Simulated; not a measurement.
**Al₃H+ (quartet): correlated methods under varied settings**

Aim: run Al₃H+ (quartet) at one geometry under a spread of methods and options, and see what each costs and gives.

Program: an electronic-structure code, Gaussian basis. Level of theory: the settings change from run to run. These are calculated values, not measurements.

23 further runs of the same task are left out: 10 that didn't finish, 13 set aside as unsound or not needed. Runs told in other sessions of the task aren't counted.

### Step 1. The geometry

The geometry is a PBE0/def2-TZVP stationary point (not a proven minimum) of the parent state, kept for this charge and spin.

4 atoms, charge 1, spin multiplicity 4.

Atoms are counted from 1 here; the program's logs count them from 0.

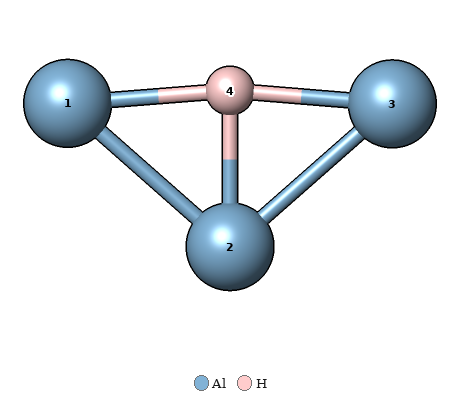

The structure; aluminium light blue, hydrogen pink; atoms are numbered from 1 in the order of the file.

Coordinates:

```
atom    x (Å)     y (Å)     z (Å)
 Al1  0.00000   0.56345   1.94333
 Al2  0.00000  -1.15381   0.00000
 Al3  0.00000   0.56345  -1.94333
  H4  0.00000   0.72021   0.00000
```

### Step 2. MRCISD+Q(7,8)/STO-3G

Input file in.yaml:

```yaml
crystal:
  periodic: [false, false, false]
  atoms:
    - {symbol: Al, position_ang: [0.000000, 0.563450, 1.943331]}
    - {symbol: Al, position_ang: [0.000000, -1.153806, 0.000000]}
    - {symbol: Al, position_ang: [0.000000, 0.563450, -1.943331]}
    - {symbol: H, position_ang: [0.000000, 0.720211, 0.000000]}
basis:
  gaussian: {orbitals: STO-3G}
total_charge: 1
magnetization: {spin_polarized: false, initial_magnetization: 3}
correlation: {method: fic_mrcisd_q, electrons: outside_noble_gas, active_space: {window: {electrons: 7, orbitals: 8}}}
```

Launch:

```bash
$ dft run in.yaml --threads 1 --pin off --events-out ev --progress --plain --max-ram 2393MiB
```

Log (excerpt; [...] marks lines left out):

```text
Functional definition: HF
  name "HF"
  cite "Fock, Z. Phys. 61, 126 (1930) doi:10.1007/BF01340294"
  parent pbe
[...]
291 factors; integrals over basis functions are off by at most 1.0e-4 eV
[...]
mean field -19517.22393776 eV, -717.2447504631 hartree, gradient 1.8e-6 eV, S^2 3.750000; 13 other end points of the search recorded, 0 dependent functions left out
reference -19517.22393776 eV, -717.2447504631 hartree; 21, 18 occupied and 7, 10 virtual orbitals, 291 factors
state -19518.52973391 eV, -717.2927375865 hartree
contracted CI cycle   1: correlation 0.00000000 eV, 0.0000000000 hartree, residual 6.30e0 eV
contracted CI cycle   2: correlation -1.38234313 eV, -0.0508001732 hartree, residual 1.91e0 eV
contracted CI cycle   3: correlation -1.52903120 eV, -0.0561908602 hartree, residual 5.68e-1 eV
contracted CI cycle   4: correlation -1.54352805 eV, -0.0567236096 hartree, residual 2.01e-1 eV
contracted CI cycle   5: correlation -1.54552377 eV, -0.0567969509 hartree, residual 8.29e-2 eV
contracted CI cycle   6: correlation -1.54601151 eV, -0.0568148752 hartree, residual 5.18e-2 eV
contracted CI cycle   7: correlation -1.54615446 eV, -0.0568201283 hartree, residual 2.37e-2 eV
contracted CI cycle   8: correlation -1.54617984 eV, -0.0568210611 hartree, residual 9.26e-3 eV
contracted CI cycle   9: correlation -1.54618334 eV, -0.0568211899 hartree, residual 3.43e-3 eV
contracted CI cycle  10: correlation -1.54618382 eV, -0.0568212073 hartree, residual 1.16e-3 eV
[...]
state -19518.39951238 eV, -717.2879520337 hartree
contracted CI cycle   1: correlation 0.00000000 eV, 0.0000000000 hartree, residual 6.46e0 eV
contracted CI cycle   2: correlation -1.51495957 eV, -0.0556737374 hartree, residual 2.12e0 eV
contracted CI cycle   3: correlation -1.69526057 eV, -0.0622996767 hartree, residual 7.58e-1 eV
contracted CI cycle   4: correlation -1.72087719 eV, -0.0632410703 hartree, residual 3.51e-1 eV
contracted CI cycle   5: correlation -1.72663111 eV, -0.0634525230 hartree, residual 1.94e-1 eV
contracted CI cycle   6: correlation -1.72851824 eV, -0.0635218738 hartree, residual 9.96e-2 eV
contracted CI cycle   7: correlation -1.72895235 eV, -0.0635378270 hartree, residual 4.29e-2 eV
contracted CI cycle   8: correlation -1.72904042 eV, -0.0635410635 hartree, residual 2.11e-2 eV
contracted CI cycle   9: correlation -1.72906358 eV, -0.0635419145 hartree, residual 1.28e-2 eV
contracted CI cycle  10: correlation -1.72907187 eV, -0.0635422193 hartree, residual 7.37e-3 eV
contracted CI cycle  11: correlation -1.72907426 eV, -0.0635423070 hartree, residual 3.33e-3 eV
contracted CI cycle  12: correlation -1.72907471 eV, -0.0635423235 hartree, residual 1.46e-3 eV
state -19518.39951238 eV, -717.2879520337 hartree; corrected -19520.29480597 eV, -717.3576027884 hartree
state -19518.37696868 eV, -717.2871235679 hartree; corrected -19520.33009735 eV, -717.3588997228 hartree
the orbitals are reached from a further start. From the first start the search ends at -19518.52957100 eV, -717.2927315996 hartree
WARN: the results are in doubt because another end's mean lies 0.153 eV lower, and its corrected mean 0.132 eV higher
Total energy: -19520.33009735 eV, -717.3588997228 hartree
In doubt: another end's mean lies 0.153 eV lower, and its corrected mean 0.132 eV higher
```

It took 32 s on 1 thread of Arm Neoverse N1, shared host.

From the report: 396 determinants; active occupations 1.96, 1.82, 1.13, 0.99, 0.86, 0.18, 0.04, 0.02. Mind the lines of doubt at the end of the log.

### Step 3. BCCD on UHF/cc-pVDZ

Input file in.yaml:

```yaml
crystal:
  periodic: [false, false, false]
  atoms:
    - {symbol: Al, position_ang: [0.000000, 0.563450, 1.943331]}
    - {symbol: Al, position_ang: [0.000000, -1.153806, 0.000000]}
    - {symbol: Al, position_ang: [0.000000, 0.563450, -1.943331]}
    - {symbol: H, position_ang: [0.000000, 0.720211, 0.000000]}
basis:
  gaussian: {orbitals: cc-pVDZ}
total_charge: 1
magnetization: {spin_polarized: true, initial_magnetization: 3}
correlation: {method: bccd, electrons: outside_noble_gas}
output: {forces: true}
```

Launched as before.

Log (excerpt; [...] marks lines left out):

```text
Functional definition: HF
  name "HF"
  cite "Fock, Z. Phys. 61, 126 (1930) doi:10.1007/BF01340294"
  parent pbe
[...]
588 factors; integrals over basis functions are off by at most 1.3e-3 eV
[...]
mean field -19755.43901382 eV, -725.9989930403 hartree, gradient 2.1e-6 eV, S^2 3.971186; 20 other end points of the search recorded, 0 dependent functions left out
determinant -19755.43901382 eV, -725.9989930403 hartree, with singles and doubles -19759.82978185 eV, -726.1603507892 hartree
determinant -19755.43584892 eV, -725.9988767325 hartree, with singles and doubles -19759.98551220 eV, -726.1660737740 hartree
determinant -19755.42914035 eV, -725.9986301970 hartree, with singles and doubles -19760.00084792 eV, -726.1666373515 hartree
determinant -19755.40722665 eV, -725.9978248833 hartree, with singles and doubles -19759.97660128 eV, -726.1657463038 hartree
[...]
15 core orbitals not correlated: weight in the atoms' cores, before any rotation towards them, 1.000 or more for the frozen orbitals, at most 0.000 for the correlated occupied ones
reference -19755.42914035 eV, -725.9986301970 hartree; 6, 3 occupied and 38, 41 virtual orbitals, 588 factors
second order -3.68663538 eV of doubles, -0.00000000 eV of singles
cycle   1  -4.55801268 eV  change    1.5e-2 eV  update   1.4e-2
[...]
cycle  16  -4.55632170 eV  change    1.9e-9 eV  update   6.2e-7
[...]
Total energy: -19759.98546205 eV, -726.1660719310 hartree
Atom 0 at     0.000000     0.563450     1.943331 Å, force     0.000000    -0.260334    -0.619490 eV/Å
Atom 1 at     0.000000    -1.153806     0.000000 Å, force     0.000000    -0.547564     0.000000 eV/Å
Atom 2 at     0.000000     0.563450    -1.943331 Å, force     0.000000    -0.260334     0.619490 eV/Å
Atom 3 at     0.000000     0.720211     0.000000 Å, force     0.000000     1.068232     0.000000 eV/Å
Dipole moment:     0.000000     0.265712     0.000000 e Å
```

Run time: 40 s. Hardware: 1 thread of Arm Neoverse N1, shared host.

From the report: ⟨S²⟩ of the determinant 3.821 (pure quartet: 3.75); correlation -4.5563 eV; largest double amplitude 0.12.

### Step 4. CCSD on ROHF/cc-pVDZ

Edit in.yaml of step 3 so:

```diff
@@ -10,4 +10,3 @@
 total_charge: 1
-magnetization: {spin_polarized: true, initial_magnetization: 3}
-correlation: {method: bccd, electrons: outside_noble_gas}
-output: {forces: true}
+magnetization: {spin_polarized: false, initial_magnetization: 3}
+correlation: {method: ccsd, electrons: outside_noble_gas}
```

The command is unchanged.

Log (excerpt; [...] marks lines left out):

```text
Functional definition: HF
  name "HF"
  cite "Fock, Z. Phys. 61, 126 (1930) doi:10.1007/BF01340294"
  parent pbe
[...]
588 factors; integrals over basis functions are off by at most 1.3e-3 eV
[...]
mean field -19755.28590549 eV, -725.9933664132 hartree, gradient 4.0e-6 eV, S^2 3.750000; 12 other end points of the search recorded, 0 dependent functions left out
[...]
determinant -19755.28590549 eV, -725.9933664132 hartree, with singles and doubles -19759.98987296 eV, -726.1662340289 hartree
determinant -19754.94031990 eV, -725.9806663770 hartree, with singles and doubles -19759.56241294 eV, -726.1505251632 hartree
determinant -19754.90632768 eV, -725.9794171858 hartree, with singles and doubles -19759.80115760 eV, -726.1592988674 hartree
determinant -19754.04729352 eV, -725.9478482627 hartree, with singles and doubles -19758.45412073 eV, -726.1097961755 hartree
[...]
determinant -19753.44063080 eV, -725.9255538189 hartree, with singles and doubles -19757.99092240 eV, -726.0927739509 hartree
determinant -19755.28590549 eV, -725.9933664132 hartree, with singles and doubles -19759.99164209 eV, -726.1662990433 hartree
determinant -19754.94031990 eV, -725.9806663770 hartree, with singles and doubles -19759.30743634 eV, -726.1411549458 hartree
determinant -19754.90632768 eV, -725.9794171858 hartree, with singles and doubles -19759.98707776 eV, -726.1661313074 hartree
15 core orbitals not correlated: weight in the atoms' cores, before any rotation towards them, 1.000 or more for the frozen orbitals, at most 0.000 for the correlated occupied ones
reference -19755.28590549 eV, -725.9933664132 hartree; 6, 3 occupied and 38, 41 virtual orbitals, 588 factors
second order -3.78666490 eV of doubles, -0.06886067 eV of singles
cycle   1  -4.70573675 eV  change   -1.6e-7 eV  update   2.2e-6
Total energy: -19759.99164225 eV, -726.1662990493 hartree
```

Run time: 22 s. Hardware: 1 thread of Arm Neoverse N1, shared host.

From the report: correlation -4.7057 eV; T1 0.045; largest double amplitude 0.12.

### Step 5. BCCD(T) on UHF/STO-3G

Edit in.yaml of step 4 so:

```diff
@@ -8,5 +8,8 @@
 basis:
-  gaussian: {orbitals: cc-pVDZ}
+  gaussian: {orbitals: STO-3G}
 total_charge: 1
-magnetization: {spin_polarized: false, initial_magnetization: 3}
-correlation: {method: ccsd, electrons: outside_noble_gas}
+magnetization: {spin_polarized: true, initial_magnetization: 3}
+correlation: {method: bccd_t, electrons: valence}
+accuracy: high
+scf: {omitted_lower_state_checks: [cluster_reference]}
+output: {forces: true}
```

The command is unchanged.

Log (excerpt; [...] marks lines left out):

```text
Functional definition: HF
  name "HF"
  cite "Fock, Z. Phys. 61, 126 (1930) doi:10.1007/BF01340294"
  parent pbe
[...]
499 factors; integrals over basis functions are off by at most 2.8e-9 eV
[...]
mean field -19517.47928379 eV, -717.2541342566 hartree, gradient 2.9e-8 eV, S^2 3.879714; 12 other end points of the search recorded, 0 dependent functions left out
15 core orbitals not correlated: weight in the atoms' cores, before any rotation towards them, 0.999 or more for the frozen orbitals, at most 0.001 for the correlated occupied ones
reference -19517.47928379 eV, -717.2541342566 hartree; 6, 3 occupied and 7, 10 virtual orbitals, 499 factors
second order -1.58280406 eV of doubles, -0.00000000 eV of singles
cycle   1  -2.13148191 eV  change   -5.5e-1 eV  update   9.2e-2
[...]
cycle  33  -2.61449193 eV  change   -1.1e-9 eV  update  9.7e-10
perturbative correction -0.08132380 eV, -0.0029885943 hartree
[...]
Total energy: -19520.17509951 eV, -717.3532036572 hartree
Atom 0 at     0.000000     0.563450     1.943331 Å, force     0.000000    -1.258053    -0.682562 eV/Å
Atom 1 at     0.000000    -1.153806     0.000000 Å, force     0.000000     3.538733     0.000000 eV/Å
Atom 2 at     0.000000     0.563450    -1.943331 Å, force    -0.000000    -1.258053     0.682562 eV/Å
Atom 3 at     0.000000     0.720211     0.000000 Å, force    -0.000000    -1.022627    -0.000000 eV/Å
Dipole moment:     0.000000     0.135327    -0.000000 e Å
Checks for a lower state left out: cluster_reference
```

Wall time 4.1 s (1 thread of Arm Neoverse N1, shared host).

From the report: ⟨S²⟩ of the determinant 3.880 (pure quartet: 3.75); correlation -2.6958 eV; largest double amplitude 0.09.

[end of part 1 of 2]
